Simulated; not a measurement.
# The substitutional impurity P_Si in SiC (P6_3mc) at charge 0, part 2 of 2

Wanted: the geometry of P_Si at charge 0 in SiC (P6_3mc), and the states that it brings. We take a cell of 108 host atoms with 1 Si taken out and 1 P put in.

Plane-wave PAW DFT, r2SCAN; relaxation and single points of a defect supercell.

So far: Starting point; Relaxation, r2SCAN.

### Step 3. Levels and charges at this geometry

Level of this step: plane-wave PAW DFT, r2SCAN; single point of a neutral defect supercell on the structure relaxed with r2SCAN; PAW set soft_1.

Defect states can disperse in a cell of this size, so the energy is taken again at a 2×2×2 shifted mesh, on the relaxed structure. This run also reports how far each state near the gap is spread, and the spin density at the nuclei.

The sampling is now a 2×2×2 shifted mesh.

The input, q0_M1.point/input.yaml:

```yaml
crystal:
  checkpoint: "../q0_M1.relax.run"
  host: checkpoint
basis:
  ecutwfc: 500
  xc_grid: 2
hamiltonian:
  xc: r2scan
  pseudopotentials: { kind: paw, paw: { folder: soft_1 } }
kpoints:
  mp_grid: { grid: [2, 2, 2], shift: [0.5, 0.5, 0.5] }
magnetization:
  spin_polarized: true
  initial_magnetization: 1
  spin_locking: { lock_magnetization: hard }
scf:
  occupations: { method: fermi_dirac, width: 0.01 }
  max_iter: 60
output:
  forces: true
  eigenvalues: true
  charged_corrections:
    epsilon: [7.09, 7.09, 7.35]
    static_epsilon: [10.43, 10.43, 10.95]
    defect_position: [0.666667, 0.666667, 0.499722]
  eigenstates: { localisation: true }
  populations: true
  efg: {}
  band_densities: [{ bands: [v1, v1] }, { bands: [c1, c1] }]
  write_density: true
  write_potential: true
  volumetric_format: npy
checkpoint:
  read: "../q0_M1.relax.run"
  write: "../q0_M1.point.run"
  compress: false
  write_wavefunctions: false
  write_every: 100000
```

Started as:

```bash
$ dft run input.yaml --threads 4 --pin off --max-ram 15073MiB --backend cpu --events-out ev --progress --plain --runs-dir out
```

Numbers of over 12 decimals in the logs are rounded to 6 here.

The log of the run:

```text
[...]
crystal.checkpoint: the structure is that of <dir>, a `relax` run, at its step 9: its result, under r2scan at a charge of 0 e; 108 atoms read, 0 with a starting moment; crystal.structure_sha256 for this input is
[...]
Crystal: 108 atoms, lattice volume = 1116.095 Å³
Basis set: ecut = 500 eV, 28399 PW (Γ), exchange–correlation on 144×144×240 points (8 copies of the dense FFT grid, shifted against one another)
Bands: 325, of which v1, the nominal top of the filled ones, is band 217 counted from 1 (216 counted from 0)
Symmetry: 1 space group operations
[...]
k-points: 4 of 8 (time reversal used)
[...]
Stability of the state it starts from, as read at its close in the collinear treatment: not read, because the mixer in use, unlike msr1, does not test its closes by its own steps (another_mixer); its run was given moments
Starting moments: Σ|m| = 1 μB on 108 of 108 sites; this step starts from the density that it was given
[...]
SCF iter  14: F=-48249.738019 eV  HF=-48249.738019 eV  |F-HF|=1.64e-8  |Δ(HF+E_count)|=   9.53e-9  Δρ=6.26e-7 (↑5.89e-7 ↓6.26e-7)  dr2=2.95e-8  dr2_τ=7.85e-11  dr2_m=2.87e-10  M=1.000 μB ∫|m|=1.065 μB  ethr=2.31e-11  ⟨swp⟩=13.0  Hψ=17464  notcnv=0
SCF 1 converged in 14 iterations: F = -48249.738019 eV  dr2 = 2.95e-8
[...]
this state was not tested for a lower state beside it, because the mixer in use, unlike msr1, does not test its closes by its own steps (another_mixer; see scf.mixing.algorithm and scf.lower_state_search)
SCF converged after 14 iterations
Magnetization: 1.0000 μB (217.0000 up, 216.0000 down)
Absolute magnetization: 1.0688 μB (∫|ρ↑−ρ↓|, with the PAW one-centre terms)
[...]
Per-site moments (μB) at R_I (Å): [(0.00156829, 0.776376), (0.00178026, 0.775620), (0.00431096, 0.775766), [... 105 left out ...]
Free energy (F): -48249.738019 eV
[...]
Internal energy: -48249.733386 eV  (E = F + TS)
E sigma→0 (E₀):  -48249.735702 eV
Entropy (-TS):   -0.004634 eV (-0.043 meV/atom)
Fermi energy:    12.073381 (↑ 12.130390, ↓ 10.705098) eV
[...]
--- Forces (eV/Å), atoms counted from 1 ---
  atom   1  Si    -0.00550107     0.00184113     0.03370731
  atom   2  Si    -0.01461276     0.01105654     0.00746925
  [... 26 atoms left out ...]
  atom  29  Si    -0.06086951     0.02421500    -0.09010407
  [... 20 atoms left out ...]
  atom  50  Si    -0.01335408    -0.02432550     0.01018796
  [... 2 atoms left out ...]
  atom  53  Si     0.16324022    -0.09855452     0.13241456
  [... 5 atoms left out ...]
  atom  59  C     -0.09465560     0.03624336    -0.05890763
  [... 11 atoms left out ...]
  atom  71  C     -0.02901131     0.03400425    -0.07001871
  [... 17 atoms left out ...]
  atom  89  Si    -0.06029197     0.01375262    -0.08897190
  [... 8 atoms left out ...]
  atom  98  Si     0.02157082     0.02342746     0.01106596
  [... 2 atoms left out ...]
  atom 101  P      0.21650945    -0.14231185     0.16312131
  [... 2 atoms left out ...]
  atom 104  C      0.06288209    -0.08285717     0.02952685
  [... 2 atoms left out ...]
  atom 107  C     -0.06826527     0.08813101    -0.03451790
  [... 1 atom left out ...]
  max |Σ_I F_I| component: 8.15e-2 eV/Å
--- PAW observables at the nuclei: V_zz in 10²¹ V/m², potentials from the cell's mean, atoms counted from 1 ---
  [... 56 lines on atoms farther from the defect left out ...]
  atom  29  Si V_zz =    +1.180115   η = 0.4540   by run symmetry: allowed
            electrostatic potential = -1361.262676 V   contact ρ = 12850.810604 e/Å³   contact ρ_s (e/Å³): all electrons +0.039046, valence +0.037916
  [... 40 lines on atoms farther from the defect left out ...]
  atom  50  Si V_zz =    +1.363667   η = 0.1383   by run symmetry: allowed
[...]
atom  53  Si V_zz =    +1.314288   η = 0.4070   by run symmetry: allowed
[...]
atom  59  C  V_zz =    +1.803287   η = 0.0652   by run symmetry: allowed
[...]
atom  71  C  V_zz =    +1.749596   η = 0.0353   by run symmetry: allowed
[...]
atom  89  Si V_zz =    +1.161776   η = 0.5162   by run symmetry: allowed
[...]
atom  98  Si V_zz =    +1.328158   η = 0.1314   by run symmetry: allowed
[...]
atom 101  P  V_zz =    -0.249606   η = 0.9826   by run symmetry: allowed
[...]
atom 104  C  V_zz =    +1.960258   η = 0.0123   by run symmetry: allowed
[...]
atom 107  C  V_zz =    +1.772317   η = 0.0810   by run symmetry: allowed
[...]
--- Band table (eV; the first three rows and the last of 8) ---
[...]
[... further k-points left out ...]
--- Löwdin populations: 108 sites ---
  site symbol       q [e]    m [muB]
     0     Si      2.9349     0.0075
     1     Si      2.9333     0.0065
  [... 26 atoms left out ...]
    28     Si      2.9585     0.0182
  [... 20 atoms left out ...]
    49     Si      2.9398     0.0078
  [... 2 atoms left out ...]
    52     Si      2.9644     0.0246
  [... 5 atoms left out ...]
    58      C      4.9167     0.0124
  [... 11 atoms left out ...]
    70      C      4.9170     0.0065
  [... 17 atoms left out ...]
    88     Si      2.9586     0.0178
  [... 8 atoms left out ...]
    97     Si      2.9395     0.0076
  [... 2 atoms left out ...]
   100      P      3.7326     0.0315
  [... 2 atoms left out ...]
   103      C      4.9292     0.0005
  [... 2 atoms left out ...]
   106      C      4.9169     0.0122
  [... 1 atom left out ...]
  spilling = 0.010502 (of n_electrons = 433.000000)
--- Band densities, each state counted as filled ---
  window                                       electrons  max residual (eV)  cut levels
  bands: [v1, v1]                    1.000000 + 1.000000             2.7e-4           0
  bands: [c1, c1]                    1.000000 + 1.000000             1.4e-4           0
```

Run time: 8.1 min. Hardware: 4 threads of Arm Neoverse V2, shared host; peak memory 9.2 GiB.

In the SCF lines HF is the Harris–Foulkes energy and dr2 the Hartree energy of the density residual, in eV; the loop may stop once dr2 is under the threshold and the program's other checks hold. Hψ counts applications of the Hamiltonian.

Under r2SCAN at a 2×2×2 shifted mesh the largest force component on this structure is 0.22 eV/Å, so it isn't at rest in these settings.

States next to the filling edge at the first k-point, on the run's own zero (eigenstates.tsv). The participation number counts the atoms that a state is spread over, of 108; bands count from 0.

| spin | band | energy (eV) | occupation | participation | largest share on | share |
| --- | --- | --- | --- | --- | --- | --- |
| down | 210 | 8.682 | 1.00 | 65.3 | C36 | 0.03 |
| down | 211 | 8.777 | 1.00 | 71.6 | C44 | 0.03 |
| down | 212 | 8.901 | 1.00 | 76.8 | C7 | 0.02 |
| down | 213 | 8.936 | 1.00 | 74.5 | C94 | 0.02 |
| down | 214 | 9.027 | 1.00 | 72.5 | C91 | 0.02 |
| down | 215 | 9.154 | 1.00 | 78.1 | C12 | 0.02 |
| down | 216 | 12.197 | 0.00 | 84.4 | P101 | 0.03 |
| down | 217 | 12.256 | 0.00 | 98.6 | P101 | 0.02 |
| down | 218 | 12.516 | 0.00 | 89.6 | Si64 | 0.02 |
| down | 219 | 12.550 | 0.00 | 93.4 | Si52 | 0.02 |
| down | 220 | 12.811 | 0.00 | 102.3 | P101 | 0.02 |
| up | 211 | 8.769 | 1.00 | 71.4 | C44 | 0.03 |
| up | 212 | 8.893 | 1.00 | 77.0 | C7 | 0.02 |
| up | 213 | 8.929 | 1.00 | 74.5 | C94 | 0.02 |
| up | 214 | 9.019 | 1.00 | 72.1 | C91 | 0.02 |
| up | 215 | 9.148 | 1.00 | 78.1 | C12 | 0.02 |
| up | 216 | 12.124 | 0.64 | 77.6 | P101 | 0.03 |
| up | 217 | 12.212 | 0.00 | 94.9 | P101 | 0.02 |
| up | 218 | 12.470 | 0.00 | 84.0 | Si64 | 0.02 |
| up | 219 | 12.512 | 0.00 | 90.3 | Si52 | 0.02 |
| up | 220 | 12.763 | 0.00 | 100.5 | P101 | 0.02 |
| up | 221 | 13.227 | 0.00 | 91.3 | P101 | 0.03 |

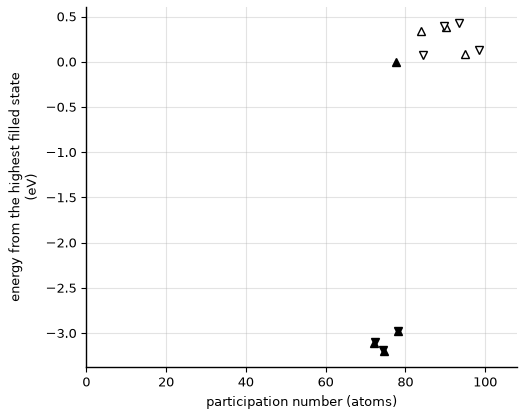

States next to the filling edge at the first k-point: energy against spread. Filled marks are occupied, open marks empty; triangles up and down are the spins.

Valence electrons by atom (Löwdin), nearest atoms first, with the excess over far atoms of the same element, which can also hold differences between inequivalent host sites (the log counts sites from 0):

| atom | distance from the centre (Å) | electrons | excess |
| --- | --- | --- | --- |
| P101 | 0.02 | 3.733 | - |
| C59 | 1.83 | 4.917 | -0.061 |
| C107 | 1.83 | 4.917 | -0.060 |
| C104 | 1.83 | 4.929 | -0.048 |
| C71 | 1.84 | 4.917 | -0.060 |
| Si89 | 3.08 | 2.959 | 0.013 |
| Si29 | 3.08 | 2.958 | 0.013 |
| Si50 | 3.08 | 2.940 | -0.005 |

The atoms' spheres hold 0.19 of the 1 μB, none over 0.01 μB.

Isotropic hyperfine couplings from the contact spin densities (Fermi contact term with core polarisation, no dipolar part), the largest:

| atom | isotope | distance from the centre (Å) | contact spin density (e/Å³) | A (MHz) |
| --- | --- | --- | --- | --- |
| C59 | 13C | 1.83 | 0.243 | 40.5 |
| C107 | 13C | 1.83 | 0.240 | 40.0 |
| P101 | 31P | 0.02 | 0.109 | 29.1 |
| C11 | 13C | 4.74 | 0.168 | 28.0 |
| C71 | 13C | 1.84 | 0.149 | 24.8 |
| C69 | 13C | 4.73 | 0.113 | 18.9 |
| C81 | 13C | 5.66 | 0.113 | 18.8 |
| C21 | 13C | 5.66 | 0.113 | 18.8 |
| Si50 | 29Si | 3.08 | 0.139 | -18.3 |
| Si98 | 29Si | 3.09 | 0.137 | -18.0 |

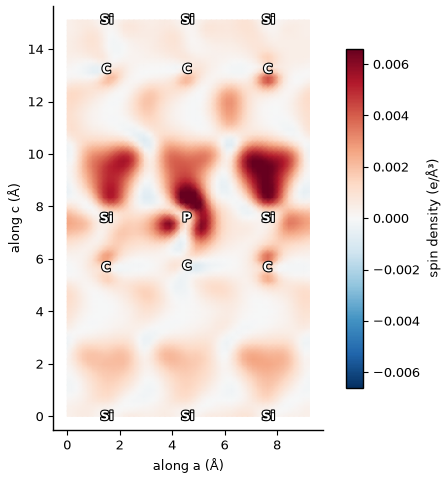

Spin density in the ac plane at fractional y = 0.667, through the centre, with atoms of Si and C and P within 0.45 Å of it.

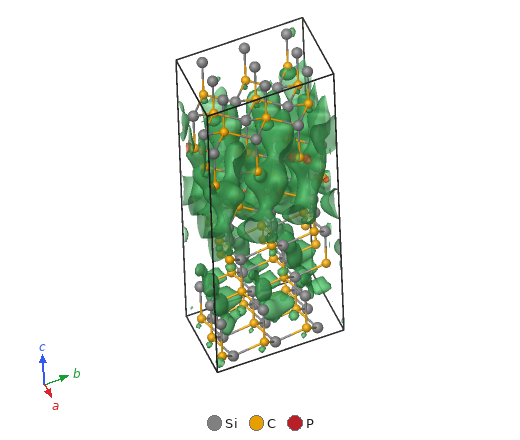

Surfaces of spin density = ±0.0018 e/Å³, which hold about 50 % of the integral of its size. The two colours are the two signs.

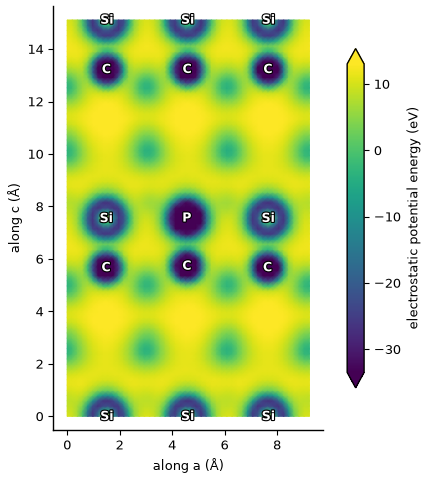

Electrostatic potential energy in the ac plane at fractional y = 0.667, through the centre, with atoms of Si and C and P within 0.45 Å of it. With pseudopotentials it is smooth inside the atoms' cores, unlike the true potential.

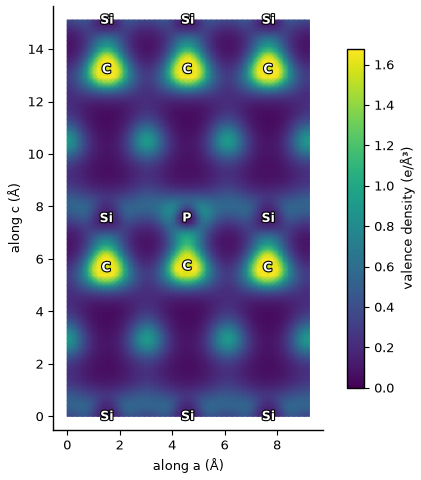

Valence density in the ac plane at fractional y = 0.667, through the centre, with atoms of Si and C and P within 0.45 Å of it. It is the smooth field of the valence electrons, not physical close to the nuclei.

From the caveats of place-levels on the r2SCAN run of this state at a 2×2×2 shifted mesh, each cut to its opening words:

- charge 0 (1 μB): a band-filling correction moves a carrier to the host's band edge, which changes its energy by -0.064 eV
- charge 0 (1 μB): its alignment with the host at atomic sites is doubtful: the mean over the far sites moves by -0.0772 eV from their farther parts to their nearer, more than [...]
- charge 0 (1 μB): its sublattices stand up to 0.0116 Å off the host's, which by the two runs' forces adds about +0.01 eV to its energy against the host's, and moves the band [...]
- charge 0 (1 μB): its moments are held at its close (magnetization.spin_locking), by a field of 0.056 eV a Bohr magneton, and its energy and levels are of the state that this [...]
- charge 0 (1 μB): flagged: stability check not made

### Step 4. Results

```json
{
  "charge": "0",
  "total moment": "1.00 μB, locked in the input",
  "energy gained in the first finished relaxation of this state as set up": "3.81 eV, from the randomly displaced start",
  "largest displacement from the ideal sites": "0.06 Å",
  "neighbours of P101": "C 1.82, C 1.83, C 1.83, C 1.84, Si 3.08, Si 3.08, Si 3.08, Si 3.09, Si 3.09, Si 3.09, Si 3.09, Si 3.09, Si 3.09, Si 3.10 Å",
  "move of P101 off its site": "0.02 Å",
  "states at the filling edge": "filled in part"
}
```

At charge 0 the cell relaxes by 3.81 eV from its start (a figure that depends in part on that start) in its first finished relaxation; after the last one (r2SCAN) atoms stand up to 0.06 Å from the ideal sites. place-levels (r2SCAN) holds charge 0 at 1 μB, and puts (+1/0) at 2.41 eV (with band filling) and (0/−1) at 2.42 eV (with band filling) above the valence top, with a gap of 2.37 eV. The energy fell by 3.810 eV from the randomly displaced start; against the sites as typed, C104 ends farthest off, by 0.06 Å. Under r2SCAN at a 2×2×2 shifted mesh, some levels at the filling edge are filled in part, under a smearing of 0.01 eV. Under r2SCAN at a 2×2×2 shifted mesh, the place-levels run that reads this state adds a band-filling term of -0.06 eV, which it does where it finds carriers beyond a band edge of the host. Under r2SCAN the spin or a carrier reads as spread out; as far as it is, those hyperfine couplings shrink as the cell grows and aren't those of a centre alone. What this leaves open: r2SCAN makes the gap too small and tends to spread out bound carriers; force components of up to 0.22 eV/Å remain in a run at the final settings.

[Logs are printed without paths, hosts, clocks, repeated set-up lines and the standing remarks that a program may print on its own settings, such as how far it seeks lower states.]

[Hosts, paths, dates, database ids (printed as entryN), source tags and the programs' standing remarks are cut or masked in the printed files.]

[A defect's name tells the site on which it was built; relaxed atoms can leave that site.]

[For some hosts the program warned that the k-mesh of the response run may be too coarse for force constants and the static dielectric constant; such warnings are not shown here.]
